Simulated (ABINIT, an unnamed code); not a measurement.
# Mo (Im-3m): electron-phonon coupling, part 7 of 7

Wanted: the coupling constant λ of Mo (Im-3m) at ambient pressure.

ABINIT 10.8.3; DFT PBE, scalar-relativistic, plane waves, PseudoDojo norm-conserving pseudopotentials.

So far, electron-phonon coupling constant: step 10 (electron-phonon sums) 0.397; step 11 (integration Gaussian, broadening 0.005 Ha) 0.462; step 12 (integration Gaussian, broadening 0.01 Ha) 0.527. Also logarithmic mean frequency weighted by the coupling (K): step 10 266; step 11 266; step 12 268.

### Step 14. A second program

A second program on the same cell, potentials, cutoff and meshes tests the implementation of the phonon response, not its convergence. Its couplings are summed in its own way.

This step: DFT PBE, scalar-relativistic, plane waves, PseudoDojo norm-conserving pseudopotentials (unnamed code).

input.yaml

```yaml
crystal:
  lattice:
    - [-1.5806789505, 1.5806789505, 1.5806789505]
    - [1.5806789505, -1.5806789505, 1.5806789505]
    - [1.5806789505, 1.5806789505, -1.5806789505]
  atoms:
    - { symbol: Mo, position: [0.0, 0.0, 0.0] }
kpoints:
  mp_grid: { grid: [12, 12, 12] }
hamiltonian:
  xc: pbe
  pseudopotentials: { kind: nc, accuracy: standard }
scf:
  occupations: { method: gaussian, width: 0.27211 }
output:
  eigenvalues: true
basis:
  ecutwfc: 979.61
phonons:
  method: dfpt
  qmesh: [6, 6, 6]
  temperatures: { t_max: 1000, t_step: 50 }
  qpath:
    path:
      - [[0.0, 0.0, 0.0], [0.5, -0.5, 0.5], [0.0, 0.0, 0.5], [0.0, 0.0, 0.0], [0.25, 0.25, 0.25], [0.5, -0.5, 0.5]]
      - [[0.25, 0.25, 0.25], [0.0, 0.0, 0.5]]
    npoints: 10
  electrical_resistivity: { temperatures: [77, 300], mesh: [24, 24, 24] }
```

On the command line:

```console
> dft run input.yaml --threads 16 --pin off --max-ram 32768MiB --backend cpu --events-out ev --progress --plain --runs-dir out
```

Numbers of over 12 decimals in the logs are rounded to 6 here.

The log of the run:

```text
Warning: basis.ecutwfc = 979.61 eV is below the records' recommended 1088.45545 eV, and the density's cutoff is lower with it unless basis.ecutrho_ratio is high enough to keep the records' density cutoff: compare with a run at a higher cutoff
Engine: dft, aarch64-unknown-linux-gnu
Pseudopotentials: kind: nc
Pseudopotential: Mo, nc, valence charge 14, recommended cutoff 1088.45545 eV (normal), Mo.nc.paw (PseudoDojo's, or run here from an input of PseudoDojo's; its table is named by hamiltonian.pseudopotentials.accuracy)
Functional definition: PBE
  parameter kappa = 0.804
  parameter beta = 0.066725
  exchange = pbe_x(kappa = kappa, mu = beta*pi^2/3)
  correlation = pbe_c(beta = beta)
Crystal: 1 atoms, lattice volume = 15.798 Å³
Basis set: ecut = 979.61 eV, 1061 PW (Γ), exchange–correlation on 60×60×60 points (8 copies of the dense FFT grid, shifted against one another)
Bands: 11, of which v1, the nominal top of the filled ones, is band 7 counted from 1 (6 counted from 0)
Symmetry: 48 space group operations
k-points: 72 of 1728
Non-local potential: Mo, projectors of the file, l = 0: 2, l = 1: 2, l = 2: 2
Initial density: superposition of atomic densities (chi_scale 0.1, normalization cell)
Initial wavefunctions: pseudopotential atomic-orbital guess
Functional: x = pbe(κ = 0.804, μ = 0.219515), c = pbe(β = 0.066725)
SCF iter   1: F=—  HF=-1913.000856 eV  |F-HF|=—  |Δ(HF+E_count)|=         —  Δρ=1.09e-1  dr2=1.76e0  ethr=3.10e-3  ⟨swp⟩=5.7  Hψ=5393  notcnv=0
preconditioner: auto → none  [metal: Δε(μ)=0.054 eV  Ē_g=8.563 eV  σ=0.272 eV  W_gap=0.11  n_scr=0 (ndim 8)  ℏωp=22.9 eV  f_vac=0.000  D(μ)=0.51/eV (n_scr^D=0)]
SCF iter   2: F=—  HF=-1912.401133 eV  |F-HF|=—  |Δ(HF+E_count)|=   6.00e-1  Δρ=3.34e-2  dr2=5.67e-2  ethr=3.10e-3  ⟨swp⟩=2.4  Hψ=2124  notcnv=0  defer=3
SCF iter   3: F=—  HF=-1912.396427 eV  |F-HF|=—  |Δ(HF+E_count)|=   4.71e-3  Δρ=1.31e-2  dr2=8.10e-3  ethr=4.05e-4  ⟨swp⟩=1.0  Hψ=837  notcnv=0  defer=3
SCF iter   4: F=—  HF=-1912.396262 eV  |F-HF|=—  |Δ(HF+E_count)|=   1.65e-4  Δρ=6.07e-4  dr2=1.57e-5  ethr=5.79e-5  ⟨swp⟩=1.0  Hψ=795  notcnv=0  defer=3
SCF iter   5: F=—  HF=-1912.396324 eV  |F-HF|=—  |Δ(HF+E_count)|=   6.22e-5  Δρ=1.13e-4  dr2=2.21e-7  ethr=1.12e-7  ⟨swp⟩=3.0  Hψ=1532  notcnv=0  defer=3
SCF iter   6: F=—  HF=-1912.396325 eV  |F-HF|=—  |Δ(HF+E_count)|=   4.71e-7  Δρ=6.34e-6  dr2=2.41e-9  ethr=1.58e-9  ⟨swp⟩=2.3  Hψ=1234  notcnv=0  defer=3
SCF iter   7: F=—  HF=-1912.396325 eV  |F-HF|=—  |Δ(HF+E_count)|=  3.90e-10  Δρ=1.35e-6  dr2=4.57e-11  ethr=1.72e-11  ⟨swp⟩=2.2  Hψ=1281  notcnv=0  defer=3
SCF iter   8: F=-1912.396325 eV  HF=-1912.396325 eV  |F-HF|=2.27e-13  |Δ(HF+E_count)|=  4.77e-12  Δρ=1.01e-7  dr2=4.95e-13  ethr=1.00e-12  ⟨swp⟩=9.0  Hψ=5344  notcnv=0
SCF 1 converged in 8 iterations: F = -1912.396325 eV  dr2 = 4.95e-13
NSCF: frozen V_eff on 72 k-points
WARN: eigensolver did not converge in 33 slots of this pass, the one above among them; of largest residual over every band (k=21): 1 band(s) unlocked (lowest unlocked band 10, counted from 0; max residual 2.69e-2 eV among the unlocked bands, 2.69e-2 eV over every band); of lowest unlocked band (k=1): band 10
NSCF: frozen V_eff on 163 k-points
DFPT response loops at q = (0, 0, 0) (fractional): preconditioner auto → Kerker (q_TF=auto, 2.674 Å⁻¹) (partly filled bands, converged f_vac=0.000); β = 1.00, the filter's whole step (`scf.mixing.beta` (0.50) is not read by the response loops under this deck's `scf.mixing.preconditioner`; to damp them name `kerker` or `kerker_dos`, under which they read `scf.mixing.beta`, and type it under 1.00, their step now; both keys bind the ground state too); Broyden in place of MSR1
NSCF: frozen V_eff on 1872 k-points
DFPT response loops at q = (0, 0, 0.166667) (fractional): mixed as the last ones told, above
NSCF: frozen V_eff on 1872 k-points
DFPT response loops at q = (0, 0, 0.333333) (fractional): mixed as the last ones told, above
NSCF: frozen V_eff on 952 k-points
DFPT response loops at q = (0, 0, -0.5) (fractional): mixed as the last ones told, above
NSCF: frozen V_eff on 3456 k-points
DFPT response loops at q = (0, 0.166667, 0.166667) (fractional): mixed as the last ones told, above
NSCF: frozen V_eff on 3456 k-points
DFPT response loops at q = (0, 0.166667, 0.333333) (fractional): mixed as the last ones told, above
NSCF: frozen V_eff on 1872 k-points
DFPT response loops at q = (0, 0.333333, 0.333333) (fractional): mixed as the last ones told, above
NSCF: frozen V_eff on 1872 k-points
DFPT response loops at q = (0.166667, 0.166667, 0.166667) (fractional): mixed as the last ones told, above
NSCF: frozen V_eff on 1752 k-points
DFPT response loops at q = (0.166667, 0.166667, 0.333333) (fractional): mixed as the last ones told, above
NSCF: frozen V_eff on 1020 k-points
DFPT response loops at q = (0.166667, 0.166667, -0.166667) (fractional): mixed as the last ones told, above
NSCF: frozen V_eff on 1872 k-points
DFPT response loops at q = (0.166667, 0.333333, -0.333333) (fractional): mixed as the last ones told, above
NSCF: frozen V_eff on 1872 k-points
DFPT response loops at q = (0.166667, -0.5, -0.5) (fractional): mixed as the last ones told, above
NSCF: frozen V_eff on 3456 k-points
DFPT response loops at q = (0.166667, -0.5, -0.333333) (fractional): mixed as the last ones told, above
NSCF: frozen V_eff on 1020 k-points
DFPT response loops at q = (0.333333, 0.333333, -0.333333) (fractional): mixed as the last ones told, above
NSCF: frozen V_eff on 1872 k-points
DFPT response loops at q = (0.333333, -0.5, -0.5) (fractional): mixed as the last ones told, above
NSCF: frozen V_eff on 326 k-points
DFPT response loops at q = (-0.5, -0.5, -0.5) (fractional): mixed as the last ones told, above
SCF iter   1: F=—  HF=-1913.000856 eV  |F-HF|=—  |Δ(HF+E_count)|=         —  Δρ=1.09e-1  dr2=1.76e0  ethr=3.10e-3  ⟨swp⟩=5.7  Hψ=5393  notcnv=0
SCF iter   2: F=—  HF=-1912.401133 eV  |F-HF|=—  |Δ(HF+E_count)|=   6.00e-1  Δρ=3.34e-2  dr2=5.67e-2  ethr=3.10e-3  ⟨swp⟩=2.4  Hψ=2124  notcnv=0  defer=3
SCF iter   3: F=—  HF=-1912.396427 eV  |F-HF|=—  |Δ(HF+E_count)|=   4.71e-3  Δρ=1.31e-2  dr2=8.10e-3  ethr=4.05e-4  ⟨swp⟩=1.0  Hψ=837  notcnv=0  defer=3
SCF iter   4: F=—  HF=-1912.396262 eV  |F-HF|=—  |Δ(HF+E_count)|=   1.65e-4  Δρ=6.07e-4  dr2=1.57e-5  ethr=5.79e-5  ⟨swp⟩=1.0  Hψ=795  notcnv=0  defer=3
SCF iter   5: F=—  HF=-1912.396324 eV  |F-HF|=—  |Δ(HF+E_count)|=   6.22e-5  Δρ=1.13e-4  dr2=2.21e-7  ethr=1.12e-7  ⟨swp⟩=3.0  Hψ=1532  notcnv=0  defer=3
[...]
E_ewald      = -1624.479090
  E_smearing   = -0.014433  (= −TS)
  E_closure    = -0.000000  (closes the sum)
  Σ components = -1912.396325   (vs F -1912.396325, Δ=0.00e0)
--- Band table (eV; the first three rows and the last of 72) ---
  k-point 0: bands = [... 3 lower, -13.4683, 13.9138, 19.7691, 19.7691, 19.7691, 22.7485, 22.7485, 36.0231]
  k-point 1: bands = [... 3 lower, -13.4691, 14.2138, 19.6018, 19.7379, 20.0529, 22.5168, 22.7545, 36.2337]
  k-point 2: bands = [... 3 lower, -13.4711, 15.0074, 19.1763, 19.5914, 20.8774, 22.1900, 22.7948, 36.5152]
  k-point 71: bands = [... 3 lower, -14.4025, 15.7524, 15.7524, 25.0305, 25.0305, 25.0305, 30.1201, 30.1201]
--- Phonons (Γ-DFPT): 1 representative perturbation + reference (Σ response iterations 4) ---
  ASR residual: 1.955e-4 → 0.000e0 eV/Å²; symmetrization residual: 8.132e-20 eV/Å²
  ASR residual per site (eV/Å²): 1.95e-4
  Γ frequencies (cm⁻¹): 0.00 0.00 0.00
--- Phonons (arbitrary-q DFPT): 16 irreducible q on the 6×6×6 mesh ---
  q = [0.0000, 0.0000, 0.0000] (star 1, of the zone-centre solve; hermiticity 2.32e-24, symmetrization 1.11e-15): -0.00 -0.00 -0.00
  q = [0.0000, 0.0000, 0.1667] (star 12, 2 solved perturbations in 1446 linear systems a pass and spin channel, the states on 936 of 1728 k-point pairs; hermiticity 2.04e-13, symmetrization 1.28e-13): 76.36 93.83 145.51
  q = [0.0000, 0.0000, 0.3333] (star 12, 2 solved perturbations in 1446 linear systems a pass and spin channel, the states on 936 of 1728 k-point pairs; hermiticity 2.98e-14, symmetrization 5.73e-14): 144.47 164.00 228.90
  q = [0.0000, 0.0000, -0.5000] (star 6, 2 solved perturbations in 756 linear systems a pass and spin channel, the states on 476 of 1728 k-point pairs; hermiticity 4.40e-14, symmetrization 1.13e-13): 149.50 198.25 263.24
  q = [0.0000, 0.1667, 0.1667] (star 24, 2 solved perturbations in 2664 linear systems a pass and spin channel, the states on 1728 of 1728 k-point pairs; hermiticity 5.05e-9, symmetrization 7.76e-14): 141.73 144.13 210.86
  q = [0.0000, 0.1667, 0.3333] (star 48, 3 solved perturbations on 1728 of 1728 k-point pairs: no pair is spared here; hermiticity 6.17e-9, symmetrization 2.21e-17): 178.46 197.51 241.66
  q = [0.0000, 0.3333, 0.3333] (star 8, 1 solved perturbation on 936 of 1728 k-point pairs; hermiticity 8.26e-14, symmetrization 7.31e-14): 209.24 226.38 226.38
  q = [0.1667, 0.1667, 0.1667] (star 8, 1 solved perturbation on 936 of 1728 k-point pairs; hermiticity 1.64e-13, symmetrization 8.07e-14): 190.83 190.83 225.41
  q = [0.1667, 0.1667, 0.3333] (star 12, 2 solved perturbations in 1386 linear systems a pass and spin channel, the states on 876 of 1728 k-point pairs; hermiticity 1.13e-13, symmetrization 5.98e-14): 201.23 214.69 232.06
  q = [0.1667, 0.1667, -0.1667] (star 6, 2 solved perturbations in 804 linear systems a pass and spin channel, the states on 510 of 1728 k-point pairs; hermiticity 1.12e-13, symmetrization 8.17e-14): 107.78 107.78 203.59
  q = [0.1667, 0.3333, -0.3333] (star 24, 3 solved perturbations on 936 of 1728 k-point pairs; hermiticity 1.35e-8, symmetrization 2.16e-14): 157.48 166.93 241.53
  q = [0.1667, -0.5000, -0.5000] (star 12, 2 solved perturbations in 1446 linear systems a pass and spin channel, the states on 936 of 1728 k-point pairs; hermiticity 1.10e-13, symmetrization 4.74e-14): 163.01 217.17 249.72
  q = [0.1667, -0.5000, -0.3333] (star 24, 2 solved perturbations in 2664 linear systems a pass and spin channel, the states on 1728 of 1728 k-point pairs; hermiticity 2.28e-9, symmetrization 3.76e-14): 188.13 204.75 246.15
  q = [0.3333, 0.3333, -0.3333] (star 6, 2 solved perturbations in 804 linear systems a pass and spin channel, the states on 510 of 1728 k-point pairs; hermiticity 2.10e-14, symmetrization 7.33e-14): 181.79 181.79 257.11
  q = [0.3333, -0.5000, -0.5000] (star 12, 2 solved perturbations in 1446 linear systems a pass and spin channel, the states on 936 of 1728 k-point pairs; hermiticity 3.91e-14, symmetrization 5.43e-14): 183.89 212.53 224.88
  q = [-0.5000, -0.5000, -0.5000] (star 1, 1 solved perturbation on 163 of 1728 k-point pairs; hermiticity 6.18e-14, symmetrization 4.85e-13, the responses' own estimated error 1.9e-7 eV/Å²): 189.64 189.64 189.64
  sum rule: each row above includes the acoustic sum rule's correction from the zone centre's row sums; it moved no ω² by more than (0.74 cm⁻¹)²
  mesh force constants: q→R imaginary residual 0.00e0; ASR residual 1.955e-4 → 0.000e0 eV/Å²; symmetrization residual 8.882e-15 eV/Å²
  interpolated dispersion: 62 rows × 3 modes
  density of states and harmonic sums: on the 30×30×30 q-mesh, interpolated from the force constants of a 6×6×6 supercell (no non-analytic term)
  largest difference from the sums on the solved wave vectors: F 4.10e-3 eV, S 5.29e-6 and C_V 1.25e-6 eV/K
  zero-point energy: 0.035642 eV/cell   skipped modes (ω ≤ 0): 3   left out of the sums: 3.70e-5 of the cell's modes: C_V's classical limit lies that fraction below 3 k_B per atom; for a crystal, a wire or a layer, F and S can be off by more, and a phonons.interpolated_qmesh denser along its periods is the remedy for the sampling
--- Electrical resistivity: potentials and phonons of a 6×6×6 supercell ---
  scattering by harmonic phonons alone, with no dipole-dipole term; scattering by other electrons, impurities, surfaces and spin disorder is left out, and so is spin–orbit coupling
  the resistivity is that of a variational response, whose dependence on the energy is improved iteratively
  at the Fermi level of each mesh (of a tensor a third of its trace):
           mesh   spin    states/(eV spin)  plasma energy (eV)         λ      λ_tr    ħω_log (meV)
       24×24×24                     0.3005              8.4521    0.4420    0.4077          22.013
       12×12×12                     0.3011              8.2628    0.4383    0.4006          22.057
          6×6×6                     0.2998              7.1947    0.4409    0.4068          22.138
  resistivity on the deck's mesh, µΩ·cm:
     T (K)       trace/3  mesh converged            xx            yy            zz    lowest order   relaxation time
     77.00     5.5674e-1              no     5.5674e-1     5.5674e-1     5.5674e-1       7.2964e-1         6.0466e-1
    300.00      5.9708e0              no      5.9708e0      5.9708e0      5.9708e0        6.4581e0          6.4394e0
  mean free path at 77 K (of a tensor a third of its trace): 138 nm by what each carries, 110 by the Fermi surface alone
  Hall coefficient in a weak field at 77 K (a third of the trace): 1.870e-10 m³/C (as a tensor it moves by 2.7 % between the two finest meshes); by each state's relaxation time: 2.027e-10 m³/C; by a constant relaxation time: 9.116e-11 m³/C
  mean free path at 300 K (of a tensor a third of its trace): 11.9 nm by what each carries, 10.3 by the Fermi surface alone
  Hall coefficient in a weak field at 300 K (a third of the trace): 1.841e-10 m³/C (as a tensor it moves by 3.0 % between the two finest meshes); by each state's relaxation time: 1.917e-10 m³/C; by a constant relaxation time: 9.164e-11 m³/C
  the resistivity times a path that all electrons share, by the Fermi surface of the deck's mesh alone (a third of the trace): 6.123e-16 Ω·m²
  not converged in the mesh (λ_tr; the resistivity at 77 K by 3.05 %; the resistivity at 300 K by 3.15 %): between neighbouring meshes, the two finest first, λ moves by 0.83 % and 0.60 %, λ_tr by 1.74 % and 1.54 % and the resistivity by up to 3.15 % and 36.00 %; an estimate, no bound, puts it up to 4.3e-7 % above the Boltzmann equation's exact value after up to 5 iterations (at most 30 are made, fewer where the estimate is under 1.0e-6 % of each spin channel's own resistivity)
  vibrations of 216 cells: unjudged by the run; compare a larger repeat
  the changes of the potential over all sites missed a rigid shift's by 0.00 % (the site terms' by 0.00 %)
  at the force constants' own smearing the fine mesh and the k-points of their solves give squared frequencies that differ by 24.1 % of the larger at the most, at (-0.5, -0.5, -0.5)
[key lines of the parts left out:]
SCF converged after 8 iterations
Free energy (F): -1912.396325 eV
Fermi energy:    21.063102 eV
```

The job ended after 4.4 min (16 threads of Arm Neoverse V2, shared host; peak memory 8.3 GiB; 64 min of CPU time).

This step gave:

```yaml
sum_rule_residual_before_enforcement: 1.95e-4 eV/Å²
mean_frequency: 191.6 cm⁻¹
debye_temperature_second_moment: 365 K
logarithmic_mean_frequency: 185.6 cm⁻¹
electron_phonon_coupling_constant: 0.4420
logarithmic_mean_frequency_weighted_by_the_coupling: 255.5 K
lowest_mode_on_the_q_mesh_acoustic_ones_at_the_zone_centre_apart: 76.36 cm⁻¹
zero_point_energy_per_atom: 35.64 meV
vibrational_entropy_at_300_k: 28.75 J/(mol atoms K)
```

The alpha^2 F has structure finer than the step of the table below, so its rows give means over 2.5 meV, whole bins alone (the curve runs from 0.063 to 32.0 meV). Peaks (meV: height): 22.51: 0.655, 30.29: 0.542.

Alpha^2 F against phonon energy; means over each step:

| phonon energy (meV) | alpha^2 F |
| --- | --- |
| 2.5 | 3.6e-4 |
| 5.0 | 0.00178 |
| 7.5 | 0.00445 |
| 10.0 | 0.00985 |
| 12.5 | 0.0182 |
| 15.0 | 0.0354 |
| 17.5 | 0.127 |
| 20.0 | 0.404 |
| 22.5 | 0.508 |
| 25.0 | 0.313 |
| 27.5 | 0.244 |
| 30.0 | 0.322 |

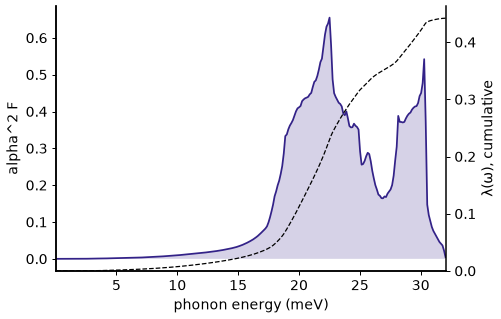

Alpha^2 F, plotted against phonon energy. The dashed line is the running λ.

### Step 15. The two compared: ABINIT PseudoDojo and the unnamed code, PseudoDojo

Worked out from the results:

```
root-mean-square difference             : 0.01 cm⁻¹
largest difference                      : 0.04 cm⁻¹
root-mean-square difference on the path : 0 cm⁻¹
largest difference on the path          : 0.1 cm⁻¹
```

The two runs side by side. Further quantities:

| quantity | ABINIT PseudoDojo | unnamed code, PseudoDojo |
| --- | --- | --- |
| λ | 0.3966 | 0.442 |
| ω_log (K) | 265.9 | 255.5 |

The interpolated bands of the two lie on top of each other.

At the solved wavevectors the largest difference (acoustic modes at Γ apart) is 0.02 % of the highest mode; λ differs by 10 %.

### Step 16. What came out

* space group after relaxation: Im-3m
* volume per atom: 15.8 Å³
* q mesh: 6×6×6
* lowest mode on the q mesh (acoustic ones at the zone centre apart): 76.4 cm⁻¹
* zero-point energy per atom: 35.6 meV
* heat capacity at 300 K: 23.2 J/(mol atoms K)
* vibrational entropy at 300 K: 28.7 J/(mol atoms K)
* electron-phonon coupling constant: 0.397
* logarithmic mean frequency weighted by the coupling: 265.9 K
* density of states at the Fermi level: 0.597 states/eV/cell
* imaginary modes on the q mesh: none
* largest difference from the unnamed code, PseudoDojo: 0.04 cm⁻¹

**Reading.** These meshes don't fix the electron-phonon coupling of Mo (Im-3m): λ on the q mesh runs from 0.40 to 0.53 with the way of summing. Mo (Im-3m) is dynamically stable on the 6×6×6 mesh; its spectrum reaches 263 cm⁻¹. The base run prints -0.57 GPa, mostly the error of a finite basis; the relaxation, with a smoothed and higher cutoff, had brought the cell to rest. λ is 0.40 by tetrahedra on the dense mesh and 0.44 by the unnamed code's sums without a broadening; neither is converged in the meshes. ABINIT PseudoDojo and the unnamed code, PseudoDojo agree to 0.04 cm⁻¹ (0.02 % of the highest mode compared) on all solved modes but the acoustic ones at Γ. These are harmonic frequencies at zero temperature: anharmonic shifts and linewidths and thermal expansion are left out. In a metal the frequencies hang on the k mesh and the smearing, most of all near Kohn anomalies. The unnamed code warns that the cutoff lies 10 % under the one recommended for these files; agreement at one cutoff is not convergence.

[Host names and launcher messages were left out of these logs when they were recorded.]

[Logs are printed without paths, hosts, clocks, repeated set-up lines and the standing remarks that a program may print on its own settings, such as how far it seeks lower states.]

[Hosts, paths, dates, database ids (printed as entryN), source tags and the programs' standing remarks are cut or masked in the printed files.]
